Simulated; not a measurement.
# The substitutional impurity Se_O in SrO (Fm-3m) at charge +1

Aim: the structure, spin and electronic states of Se_O in SrO (Fm-3m) with charge +1. The model is a cell of 54 host atoms with 1 O taken out and 1 Se put in.

Method: plane-wave PAW DFT, r2SCAN; relaxation and single points of a defect supercell at fixed charge in a uniform background.

### Step 1. Set-up

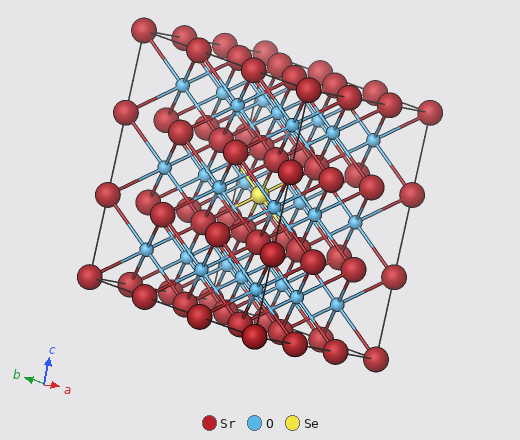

The starting structure, seen from a free direction (strontium red, oxygen blue, selenium yellow). Bonds to atoms that aren't drawn are left out. Some periodic images of atoms are drawn too.

The cell holds 54 atoms: 27 Sr, 26 O and 1 Se. Its edges and angles: a = 10.947 Å, b = 10.947 Å, c = 10.947 Å, α = 60.0°, β = 60.0°, γ = 60.0°. It derives from SrO (space group Fm-3m). Nearest the centre at fractional (0.667, 0.667, 0.333): Se52 at 0.00 Å, Sr27 at 2.58 Å, Sr33 at 2.58 Å, Sr31 at 2.58 Å, Sr43 at 2.58 Å, Sr45 at 2.58 Å, Sr49 at 2.58 Å, O46 at 3.65 Å. The cell carries charge +1.

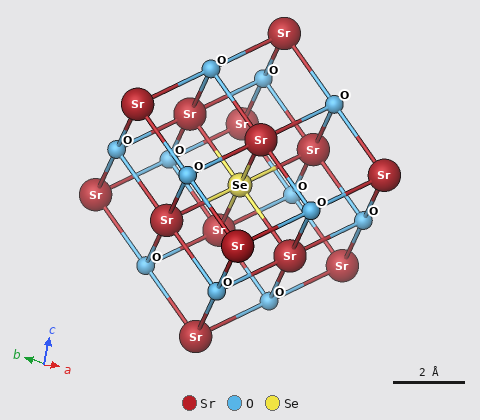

The atoms within 5 Å of the centre.

Structure file:

```xyz
54
Lattice="0.0000 7.7404 7.7404 7.7404 0.0000 7.7404 7.7404 7.7404 0.0000" Properties=species:S:1:pos:R:3 pbc="T T T"
Sr    2.5801    2.5801    2.5801
O     0.0000    0.0000    0.0000
Sr    5.1603    5.1603    2.5801
O     2.5801    2.5801    0.0000
Sr    7.7404    7.7404    2.5801
O     5.1603    5.1603    0.0000
Sr    5.1603    2.5801    5.1603
O     2.5801    0.0000    2.5801
Sr    7.7404    5.1603    5.1603
O     5.1603    2.5801    2.5801
Sr   10.3205    7.7404    5.1603
O     7.7404    5.1603    2.5801
Sr    7.7404    2.5801    7.7404
O     5.1603    0.0000    5.1603
Sr   10.3205    5.1603    7.7404
O     7.7404    2.5801    5.1603
Sr   12.9007    7.7404    7.7404
O    10.3205    5.1603    5.1603
Sr    2.5801    5.1603    5.1603
O     0.0000    2.5801    2.5801
Sr    5.1603    7.7404    5.1603
O     2.5801    5.1603    2.5801
Sr    7.7404   10.3205    5.1603
O     5.1603    7.7404    2.5801
Sr    5.1603    5.1603    7.7404
O     2.5801    2.5801    5.1603
Sr    7.7404    7.7404    7.7404
O     5.1603    5.1603    5.1603
Sr   10.3205   10.3205    7.7404
O     7.7404    7.7404    5.1603
Sr    7.7404    5.1603   10.3205
O     5.1603    2.5801    7.7404
Sr   10.3205    7.7404   10.3205
O     7.7404    5.1603    7.7404
Sr   12.9007   10.3205   10.3205
O    10.3205    7.7404    7.7404
Sr    2.5801    7.7404    7.7404
O     0.0000    5.1603    5.1603
Sr    5.1603   10.3205    7.7404
O     2.5801    7.7404    5.1603
Sr    7.7404   12.9007    7.7404
O     5.1603   10.3205    5.1603
Sr    5.1603    7.7404   10.3205
O     2.5801    5.1603    7.7404
Sr    7.7404   10.3205   10.3205
O     5.1603    7.7404    7.7404
Sr   10.3205   12.9007   10.3205
O     7.7404   10.3205    7.7404
Sr    7.7404    7.7404   12.9007
O     5.1603    5.1603   10.3205
Sr   10.3205   10.3205   12.9007
Se    7.7404    7.7404   10.3205
Sr   12.9007   12.9007   12.9007
O    10.3205   10.3205   10.3205
```

Screening for the image-charge correction: ε∞ = 3.86, ε0 = 21.43, computed on the host (DFPT, PBEsol, on the r2SCAN cell), and a cell off the functional's own equilibrium shifts the ionic part.

The cell's shortest repeat is 10.9 Å.

The total moment is held at 1 μB.

### Step 2. Relaxation, r2SCAN

Random displacements of about 0.05 Å break the site symmetry at the start, so that the relaxation can reach a distorted minimum if there is one. Forces are taken at one point at (¼, ¼, ¼). The cell holds 1 electron fewer than the neutral one, with a uniform background that keeps it neutral on the whole. The electron count is odd, so at least one spin is unpaired; this run locks the moment at 1 μB.

qp1_M1.relax/input.yaml

```yaml
crystal:
  lattice:
    - [0.0, 2.58013597, 2.58013597]
    - [2.58013597, 0.0, 2.58013597]
    - [2.58013597, 2.58013597, 0.0]
  atoms:
    - { symbol: Sr, position: [0.5, 0.5, 0.5] }
    - { symbol: O, position: [0.0, 0.0, 0.0] }
  supercell: [3, 3, 3]
  defects: [{ substitution: { at: 51, symbol: Se } }]
total_charge: 1
basis:
  ecutwfc: 500
  xc_grid: 2
hamiltonian:
  xc: r2scan
  pseudopotentials: { kind: paw, paw: { folder: soft_1 } }
kpoints:
  mp_grid: { grid: [1, 1, 1], shift: [0.25, 0.25, 0.25] }
magnetization:
  spin_polarized: true
  initial_magnetization: 1
  spin_locking: { lock_magnetization: hard }
scf:
  occupations: { method: fixed }
  max_iter: 100
output:
  forces: true
  charged_corrections: { epsilon: 3.86, static_epsilon: 21.43 }
relax:
  f_tol: 0.02
  max_steps: 80
  random_displacement: { amplitude: 0.05, seed: 5376 }
checkpoint:
  write: "../qp1_M1.relax.run"
  compress: false
  write_wavefunctions: true
  write_every: 100000
```

The run is started by

```sh
dft run input.yaml --threads 4 --pin off --max-ram 15073MiB --backend cpu --events-out ev --progress --plain --runs-dir out
```

Numbers of over 12 decimals in the logs are rounded to 6 here.

The program printed:

```text
[... repeated set-up lines and file paths are left out, and long positions are rounded to six places ...]
Warning: This run holds its total moment fixed (magnetization.spin_locking.lock_magnetization: hard) and mixes its density by anderson or broyden (scf.mixing.algorithm, typed or taken by auto). [...]
Engine: dft, aarch64-unknown-linux-gnu
Pseudopotentials: kind: paw
Pseudopotential: Sr, paw, valence charge 10, recommended cutoff 500 eV (meta_gga), soft_1/Sr.paw
Pseudopotential: O, paw, valence charge 6, recommended cutoff 500 eV (meta_gga), soft_1/O.paw
Pseudopotential: Se, paw, valence charge 16, recommended cutoff 500 eV (meta_gga), soft_1/Se.paw
Functional definition: r2SCAN
  parameter k0 = 0.174
  parameter k1 = 0.065
  parameter a1 = 4.9479
  exchange = r2scan_x(k0 = k0, k1 = k1, a1 = a1)
  correlation = r2scan_c
Crystal: 54 atoms, lattice volume = 927.516 Å³
Basis set: ecut = 500 eV, 23505 PW (Γ), exchange–correlation on 160×160×160 points (8 copies of the dense FFT grid, shifted against one another)
Bands: 275, of which v1, the nominal top of the filled ones, is band 221 counted from 1 (220 counted from 0)
Symmetry: 1 space group operations
k-points: 1
Non-local potential: Sr, projectors of the file, l = 0: 3, l = 1: 2, l = 2: 2
Non-local potential: O, projectors of the file, l = 0: 2, l = 1: 2, l = 2: 1
Non-local potential: Se, projectors of the file, l = 0: 2, l = 1: 2, l = 2: 3, l = 3: 1
PAW form: soft (Blöchl's): semilocal exchange-correlation on the pseudo side does not see the compensation charge
PAW frozen core: Sr, regenerated for the run's functional (the file was generated under x = pbe(κ = 0.804, μ = 0.219515), c = pbe(β = 0.066725))
PAW frozen core: O, regenerated for the run's functional (the file was generated under x = pbe(κ = 0.804, μ = 0.219515), c = pbe(β = 0.066725))
PAW frozen core: Se, regenerated for the run's functional (the file was generated under x = pbe(κ = 0.804, μ = 0.219515), c = pbe(β = 0.066725))
PAW one-centre angular grid: Sr, 302 points (default); XC on 160 Gauss nodes
PAW one-centre angular grid: O, 302 points (default); XC on 160 Gauss nodes
PAW one-centre angular grid: Se, 590 points (default); XC on 160 Gauss nodes
Initial density: superposition of atomic densities (chi_scale 0.1, normalization cell, long waves kept (reshape's long-wave potential 0.28 eV rms))
Starting moments: Σ|m| = 1 μB on 54 of 54 sites
Initial wavefunctions: pseudopotential atomic-orbital guess
Functional: x = r2scan, c = r2scan; τ floored in thin density (d = 2e-4 eV/Å³)
SCF iter   1: F=—  HF=-116347.557434 eV  |F-HF|=—  |Δ(HF+E_count)|=         —  Δρ=3.98e-2 (↑3.77e-2 ↓3.98e-2)  dr2=5.31e1  dr2_τ=5.26e-1  dr2_m=6.98e-2  M=1.000 μB ∫|m|=1.064 μB  β_m=1.20  ethr=3.10e-3  ⟨swp⟩=8.5  Hψ=2727  notcnv=0  defer=103
preconditioner: auto → Resta (q_TF=auto, 2.410 Å⁻¹)  ε∞=3.2  [insulator: Δε(μ)=0.025 eV  Ē_g=15.807 eV  n_scr=228 (ndim 8)  ℏωp=23.7 eV  f_vac=0.000  ε∞_Penn≈3.2]
spin=Collinear: Resta preconditioning applied to the charge; magnetization (m = ρ↑ − ρ↓) channel mixes plain (no charge-response kernel on spin).
SCF iter   2: F=—  HF=-116342.971145 eV  |F-HF|=—  |Δ(HF+E_count)|=    4.59e0  Δρ=1.64e-2 (↑1.62e-2 ↓1.64e-2)  dr2=1.21e1  dr2_τ=1.87e-1  dr2_m=1.55e-2  M=1.000 μB ∫|m|=1.191 μB  β_m=1.20  ethr=3.10e-3  ⟨swp⟩=5.0  Hψ=1213  notcnv=0  defer=102  κ⁻¹=1.0e0(r=1)
SCF iter   3: F=—  HF=-116342.881657 eV  |F-HF|=—  |Δ(HF+E_count)|=   8.95e-2  Δρ=1.06e-2 (↑1.04e-2 ↓1.06e-2)  dr2=5.41e0  dr2_τ=3.68e-2  dr2_m=8.16e-3  M=1.000 μB ∫|m|=1.229 μB  β_m=1.20  ethr=2.75e-3  ⟨swp⟩=4.0  Hψ=609  notcnv=0  defer=102  κ⁻¹=4.1e-2(r=2)
SCF iter   4: F=—  HF=-116343.893516 eV  |F-HF|=—  |Δ(HF+E_count)|=    1.01e0  Δρ=6.80e-3 (↑4.33e-3 ↓6.80e-3)  dr2=1.02e0  dr2_τ=1.68e-2  dr2_m=7.18e-2  M=1.000 μB ∫|m|=1.291 μB  β_m=1.20  ethr=1.23e-3  ⟨swp⟩=6.0  Hψ=1061  notcnv=0  defer=103  κ⁻¹=1.8e-2(r=3)
SCF iter   5: F=—  HF=-116343.978350 eV  |F-HF|=—  |Δ(HF+E_count)|=   8.48e-2  Δρ=3.03e-3 (↑2.91e-3 ↓3.03e-3)  dr2=3.07e-1  dr2_τ=3.74e-3  dr2_m=2.11e-3  M=1.000 μB ∫|m|=1.266 μB  β_m=1.20  ethr=2.31e-4  ⟨swp⟩=4.0  Hψ=600  notcnv=0  defer=105  κ⁻¹=7.9e-3(r=4)
SCF iter   6: F=—  HF=-116344.026492 eV  |F-HF|=—  |Δ(HF+E_count)|=   4.81e-2  Δρ=2.77e-3 (↑1.81e-3 ↓2.77e-3)  dr2=1.50e-1  dr2_τ=2.34e-3  dr2_m=8.32e-3  M=1.000 μB ∫|m|=1.273 μB  β_m=1.20  ethr=6.97e-5  ⟨swp⟩=2.0  Hψ=556  notcnv=0  defer=105  κ⁻¹=1.2e-3(r=5)
SCF iter   7: F=—  HF=-116344.035396 eV  |F-HF|=—  |Δ(HF+E_count)|=   8.90e-3  Δρ=1.78e-3 (↑1.29e-3 ↓1.78e-3)  dr2=5.42e-2  dr2_τ=1.07e-3  dr2_m=3.72e-3  M=1.000 μB ∫|m|=1.260 μB  β_m=1.20  ethr=3.39e-5  ⟨swp⟩=3.0  Hψ=637  notcnv=0  defer=105  κ⁻¹=1.2e-3(r=6)
SCF iter   8: F=—  HF=-116344.045087 eV  |F-HF|=—  |Δ(HF+E_count)|=   9.69e-3  Δρ=1.18e-3 (↑7.27e-4 ↓1.18e-3)  dr2=2.27e-2  dr2_τ=4.15e-4  dr2_m=1.66e-3  M=1.000 μB ∫|m|=1.260 μB  β_m=1.20  ethr=1.23e-5  ⟨swp⟩=4.0  Hψ=606  notcnv=0  defer=105  κ⁻¹=4.3e-4(r=7)
SCF iter   9: F=—  HF=-116344.048940 eV  |F-HF|=—  |Δ(HF+E_count)|=   3.85e-3  Δρ=6.81e-4 (↑3.90e-4 ↓6.81e-4)  dr2=6.44e-3  dr2_τ=1.11e-4  dr2_m=6.18e-4  M=1.000 μB ∫|m|=1.258 μB  β_m=1.20  ethr=5.16e-6  ⟨swp⟩=4.0  Hψ=671  notcnv=0  defer=105  κ⁻¹=6.7e-5(r=8)
SCF iter  10: F=—  HF=-116344.051414 eV  |F-HF|=—  |Δ(HF+E_count)|=   2.47e-3  Δρ=4.18e-4 (↑2.79e-4 ↓4.18e-4)  dr2=2.37e-3  dr2_τ=3.36e-5  dr2_m=1.53e-4  M=1.000 μB ∫|m|=1.256 μB  β_m=1.20  ethr=1.46e-6  ⟨swp⟩=2.0  Hψ=627  notcnv=0  defer=105  κ⁻¹=2.3e-4(r=8)
SCF iter  11: F=—  HF=-116344.051855 eV  |F-HF|=—  |Δ(HF+E_count)|=   4.41e-4  Δρ=2.58e-4 (↑1.84e-4 ↓2.58e-4)  dr2=8.38e-4  dr2_τ=8.10e-6  dr2_m=2.27e-5  M=1.000 μB ∫|m|=1.255 μB  β_m=1.20  ethr=5.37e-7  ⟨swp⟩=2.5  Hψ=731  notcnv=0  defer=105  κ⁻¹=5.7e-5(r=8)
SCF iter  12: F=—  HF=-116344.052147 eV  |F-HF|=—  |Δ(HF+E_count)|=   2.92e-4  Δρ=1.68e-4 (↑9.84e-5 ↓1.68e-4)  dr2=3.08e-4  dr2_τ=3.38e-6  dr2_m=2.00e-5  M=1.000 μB ∫|m|=1.255 μB  β_m=1.20  ethr=1.90e-7  ⟨swp⟩=2.0  Hψ=727  notcnv=0  defer=105  κ⁻¹=1.2e-4(r=8)
SCF iter  13: F=—  HF=-116344.052227 eV  |F-HF|=—  |Δ(HF+E_count)|=   8.02e-5  Δρ=1.16e-4 (↑6.99e-5 ↓1.16e-4)  dr2=1.54e-4  dr2_τ=8.14e-7  dr2_m=5.72e-6  M=1.000 μB ∫|m|=1.255 μB  β_m=1.20  ethr=6.99e-8  ⟨swp⟩=2.0  Hψ=723  notcnv=0  defer=105  κ⁻¹=7.7e-5(r=8)
SCF iter  14: F=—  HF=-116344.052280 eV  |F-HF|=—  |Δ(HF+E_count)|=   5.28e-5  Δρ=8.49e-5 (↑5.01e-5 ↓8.49e-5)  dr2=8.53e-5  dr2_τ=6.01e-7  dr2_m=3.87e-6  M=1.000 μB ∫|m|=1.255 μB  β_m=1.20  ethr=3.50e-8  ⟨swp⟩=2.0  Hψ=724  notcnv=0  defer=105  κ⁻¹=4.7e-5(r=8)
[...]
SCF iter  14: F=—  HF=-116347.103145 eV  |F-HF|=—  |Δ(HF+E_count)|=   2.14e-9  Δρ=5.81e-6 (↑3.94e-6 ↓5.81e-6)  dr2=6.21e-7  dr2_τ=1.16e-8  dr2_m=3.60e-8  M=1.000 μB ∫|m|=1.209 μB  β_m=1.20  ethr=2.32e-10  ⟨swp⟩=2.5  Hψ=974  notcnv=0  defer=98  κ⁻¹=1.2e-5(r=8)
SCF iter  15: F=—  HF=-116347.103145 eV  |F-HF|=—  |Δ(HF+E_count)|=   7.58e-8  Δρ=2.13e-6 (↑1.49e-6 ↓2.13e-6)  dr2=1.15e-7  dr2_τ=9.31e-10  dr2_m=8.96e-9  M=1.000 μB ∫|m|=1.209 μB  β_m=1.20  ethr=1.41e-10  ⟨swp⟩=2.5  Hψ=892  notcnv=0  defer=98  κ⁻¹=4.4e-5(r=8)
SCF iter  16: F=—  HF=-116347.103145 eV  |F-HF|=—  |Δ(HF+E_count)|=   2.76e-9  Δρ=1.39e-6 (↑7.43e-7 ↓1.39e-6)  dr2=2.54e-8  dr2_τ=3.47e-10  dr2_m=5.28e-9  M=1.000 μB ∫|m|=1.209 μB  β_m=1.20  ethr=2.27e-11  ⟨swp⟩=4.5  Hψ=1685  notcnv=0  κ⁻¹=4.6e-5(r=8)
SCF iter  17: F=—  HF=-116347.103145 eV  |F-HF|=—  |Δ(HF+E_count)|=   1.46e-8  Δρ=1.12e-6 (↑3.72e-7 ↓1.12e-6)  dr2=1.79e-8  dr2_τ=1.25e-10  dr2_m=2.31e-9  M=1.000 μB ∫|m|=1.209 μB  β_m=1.20  ethr=5.76e-12  ⟨swp⟩=3.5  Hψ=1522  notcnv=0  κ⁻¹=3.1e-5(r=8)
SCF iter  18: F=—  HF=-116347.103145 eV  |F-HF|=—  |Δ(HF+E_count)|=   2.10e-9  Δρ=7.97e-7 (↑3.30e-7 ↓7.97e-7)  dr2=1.07e-8  dr2_τ=7.80e-11  dr2_m=1.05e-9  M=1.000 μB ∫|m|=1.209 μB  β_m=1.20  ethr=4.05e-12  ⟨swp⟩=3.5  Hψ=1522  notcnv=0  κ⁻¹=2.5e-5(r=8)
SCF iter  19: F=-116347.103145 eV  HF=-116347.103145 eV  |F-HF|=2.76e-10  |Δ(HF+E_count)|=  2.47e-10  Δρ=2.48e-7 (↑2.12e-7 ↓2.48e-7)  dr2=1.88e-9  dr2_τ=1.67e-11  dr2_m=1.10e-10  M=1.000 μB ∫|m|=1.209 μB  ethr=2.43e-12  ⟨swp⟩=3.0  Hψ=1439  notcnv=0
at 1 of the mixer's solves, the last at iteration 3, it left a direction of its history that read negative out of its fit and stepped the other way along it
SCF 12 converged in 19 iterations: F = -116347.103145 eV  dr2 = 1.88e-9
relax step  12: F+E_penalty+E_count = -116347.10314457 eV  Δ(F+E_penalty+E_count) = -1.033e-5 eV  max|allowed force component| = 2.424e-3 eV/Å  Δτ_max = 0.0009 Å  (19 SCF iters, accepted)
NSCF: frozen V_eff on 1 k-points
the band table was solved once a step of the walk had ended and its energy, with any forces and stress, was formed, with the checks that follow a solve (2904 applications of the Hamiltonian). They found nothing against the state; [...]
iter 1 solved again at ethr=1.00e-12 eV; its pass at ethr=3.10e-3 eV (dr2=2.03e-9 eV) is discarded
SCF iter   1: F=—  HF=-116347.103145 eV  |F-HF|=—  |Δ(HF+E_count)|=         —  Δρ=2.48e-7 (↑2.12e-7 ↓2.48e-7)  dr2=1.88e-9  dr2_τ=1.68e-11  dr2_m=1.10e-10  M=1.000 μB ∫|m|=1.209 μB  β_m=1.20  ethr=1.00e-12  ⟨swp⟩=2.0  Hψ=1966  notcnv=0
SCF iter   2: F=-116347.103145 eV  HF=-116347.103145 eV  |F-HF|=8.59e-10  |Δ(HF+E_count)|=  3.35e-10  Δρ=3.39e-7 (↑1.46e-7 ↓3.39e-7)  dr2=2.35e-9  dr2_τ=1.26e-11  dr2_m=1.84e-10  M=1.000 μB ∫|m|=1.209 μB  ethr=1.00e-12  ⟨swp⟩=2.0  Hψ=997  notcnv=0
SCF 13 converged in 2 iterations: F = -116347.103145 eV  dr2 = 2.35e-9
NSCF: frozen V_eff on 1 k-points
the band table was solved once a step of the walk had ended and its energy, with any forces and stress, was formed, with the checks that follow a solve (1953 applications of the Hamiltonian). They found nothing against the state; [...]
SCF converged after 2 iterations
Stability not checked: this state was not tested for a lower state beside it, because the mixer in use, unlike msr1, does not test its closes by its own steps (another_mixer; see scf.mixing.algorithm and scf.lower_state_search)
Magnetization: 1.0000 μB (221.0000 up, 220.0000 down)
Absolute magnetization: 1.2026 μB (∫|ρ↑−ρ↓|, with the PAW one-centre terms)
Spin contamination: 0.0026 ħ² per cell (⟨S²⟩ above its minimum at these occupations)
Per-site moments (μB) at R_I (Å): [(-0.000641381, 1.057806), (0.036401, 0.990671), (-0.000641629, 1.057774), [... 51 left out ...]
Free energy (F): -116347.103145 eV
Harris-Foulkes:  -116347.103145 eV  (|F-HF|=8.59e-10)
Internal energy: -116347.103145 eV  (E = F + TS)
E sigma→0 (E₀):  -116347.103145 eV
Fermi energy:    7.757318 (↑ 7.698441, ↓ 7.757318) eV
--- Per-component energies (eV) ---
  E_band       = -2212.694553
  E_kinetic    = 10898.656319
  E_local      = -26248.732529  (includes V_loc(G=0)·N_el)
  E_nonlocal   = 7267.782272
  E_hartree    = 7706.652631
  E_xc         = -6434.931128
  E_vxc        = -7436.615856  (∫ρ·V_xc dr)
  E_paw        = -79636.550604  (= ΣΔE_a)
  E_vpaw       = -2531.291500  (= ΣTr[D̂ρ^β])
  E_aug_tail   = 0.007137  (compensation charges beyond the density's cutoff)
  E_vtau       = 424.193997  (kinetic-family band-sum trace: ∫τ·v_τ [+ j·A + Jᵃ·Aᵃ] dr)
  E_ewald      = -29893.449036
  E_core_change = -6.538207  (= ΣΔE_core)
  E_smearing   = -0.000000  (= −TS)
  E_closure    = -0.000000  (closes the sum)
  E_deformation_potential = 18.822242  (in the stress; not in F)
  Σ components = -116347.103145   (vs F -116347.103145, Δ=0.00e0)
--- Forces (eV/Å), atoms counted from 1 ---
  atom   1  Sr    -0.00178090    -0.00097602     0.00033219
  atom   2  O     -0.00017960    -0.00079050     0.00084265
  [... 24 atoms left out ...]
  atom  27  Sr     0.00008010     0.00057625     0.00039857
  [... 3 atoms left out ...]
  atom  31  Sr    -0.00034931    -0.00014356     0.00100399
  [... 1 atom left out ...]
  atom  33  Sr     0.00033496    -0.00014690     0.00051395
  [... 2 atoms left out ...]
  atom  36  O     -0.00002160     0.00010835    -0.00017002
  [... 6 atoms left out ...]
  atom  43  Sr    -0.00002163    -0.00031222    -0.00051828
  [... 1 atom left out ...]
  atom  45  Sr     0.00020848    -0.00023710    -0.00013865
  [... 2 atoms left out ...]
  atom  48  O     -0.00008814    -0.00002358     0.00014280
  atom  49  Sr     0.00038137    -0.00135133    -0.00036205
  [... 2 atoms left out ...]
  atom  52  Se    -0.00014205     0.00033239    -0.00029254
  [... 1 atom left out ...]
  atom  54  O      0.00020881     0.00014833    -0.00049919
  max |Σ_I F_I| component: 2.96e-3 eV/Å
--- Charged-cell corrections in eV (Makov–Payne, q = +1.000 e, ε = 21.430) ---
  F (periodic)     = -116347.103145  (uncorrected; the corrections below are reported, never added to it)
  E_corr1          = +0.099502  (monopole, q²α_M/2εL)
  F Makov-Payne    = -116347.003643  (F + E_corr1; no measured alignment; for a localised charge, not one spread in a band: unchecked)
  no potential alignment in this run, which stands beside a crystal: run the host's input off dft write-host-input, and read the two finished runs by dft place-levels (neither reads a slab, a wire or a sheet, whose cell leaves a vacuum)
--- Band table (eV) ---
  k-point 0 ↑: bands = ["-38.5742", "-38.5344", "-38.5291", "-38.3934", [... 267 left out ...] "15.7616", "15.7736", "15.8028", "16.0946"]
  k-point 0 ↓: bands = ["-38.4969", "-38.4738", "-38.4690", "-38.3838", [... 267 left out ...] "15.7725", "15.7778", "15.8118", "16.1114"]
--- Relaxed structure (12 steps of the walk, 12 accepted, 0 SCFs on fresh bases) ---
  F+E_penalty+E_count = -116347.10314457 eV   max|allowed force component| = 2.424e-3 eV/Å
  atoms:
    - { symbol: Sr, position: [0.167002, 0.167329, 0.166488] }
    - { symbol: O, position: [0.003592, 0.004492, -0.004395] }
    [... 24 atoms left out ...]
    - { symbol: Sr, position: [0.483909, 0.486702, 0.513959] }
    [... 3 atoms left out ...]
    - { symbol: Sr, position: [0.485462, 0.846403, 0.151313] }
    [... 1 atom left out ...]
    - { symbol: Sr, position: [0.485869, 0.847323, 0.516086] }
    [... 2 atoms left out ...]
    - { symbol: O, position: [0.330698, 0.666957, 0.669339] }
    [... 6 atoms left out ...]
    - { symbol: Sr, position: [0.848697, 0.486520, 0.149517] }
    [... 1 atom left out ...]
    - { symbol: Sr, position: [0.849064, 0.487449, 0.514295] }
    [... 2 atoms left out ...]
    - { symbol: O, position: [0.667307, 0.332582, 0.667382] }
    - { symbol: Sr, position: [0.850680, 0.847151, 0.151633] }
    [... 2 atoms left out ...]
    - { symbol: Se, position: [0.667281, 0.666949, 0.332776] }
    [... 1 atom left out ...]
    - { symbol: O, position: [0.667467, 0.666817, 0.669303] }
```

Wall time 14 min (4 threads of Arm Neoverse V2, shared host); peak memory 4 GiB; 56 min of CPU time.

[end of part 1 of 2]

[Logs are printed without paths, hosts, clocks, repeated set-up lines and the standing remarks that a program may print on its own settings, such as how far it seeks lower states.]

[Hosts, paths, dates, database ids (printed as entryN), source tags and the programs' standing remarks are cut or masked in the printed files.]

[A defect's name tells the site on which it was built; relaxed atoms can leave that site.]

[For some hosts the program warned that the k-mesh of the response run may be too coarse for force constants and the static dielectric constant; such warnings are not shown here.]
